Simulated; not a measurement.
Si₅₃Ag₂ (cell charge −1, with a compensating background) (cell with a defect), 55 atoms, a = 11.60 Å, b = 11.60 Å, c = 11.60 Å, α = 60.00°, β = 60.00°, γ = 60.00°.

Spin-polarised.

Level of theory: DFT PBE, scalar-relativistic, plane waves, PAW.

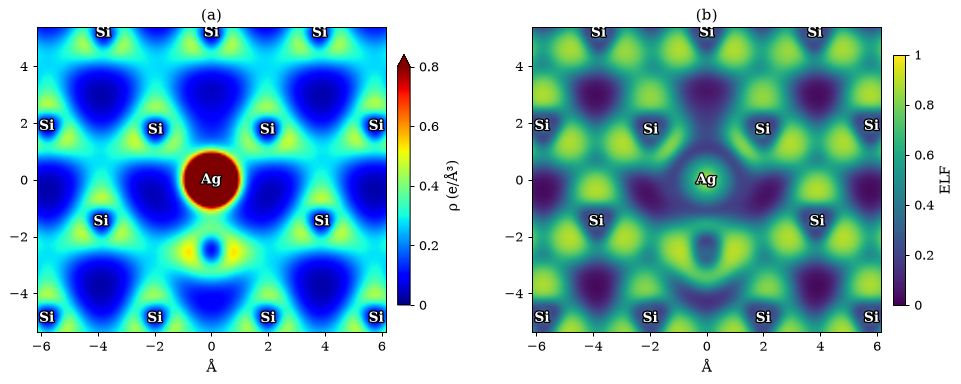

Si₅₃Ag₂ (cell charge −1, with a compensating background) (cell with a defect). (a) valence pseudo-density; (b) electron localisation function on the (010) plane of the calculation cell.

Core electrons are frozen (PAW), and the valence fields are smoothed inside the atomic spheres.

**Describe what can be read from this map.**

- The plane passes through Si and Ag nuclei.
- Atoms just off the plane (Si, 0.3 Å away) can leave unmarked features too.
- Between the atoms the lowest density in this plane is 0.03 e/Å³.
- The features right at Ag lie inside the PAW spheres, where the map follows smoothed inner orbitals and isn't to be read closely.

Cost: a run of the PBE relaxation behind this (55 atoms in its input) took 8.4 min on 8 threads of Arm Neoverse V1, with a peak memory of 8.7 GiB. The host was shared, so the time is rough. The program was a development build.
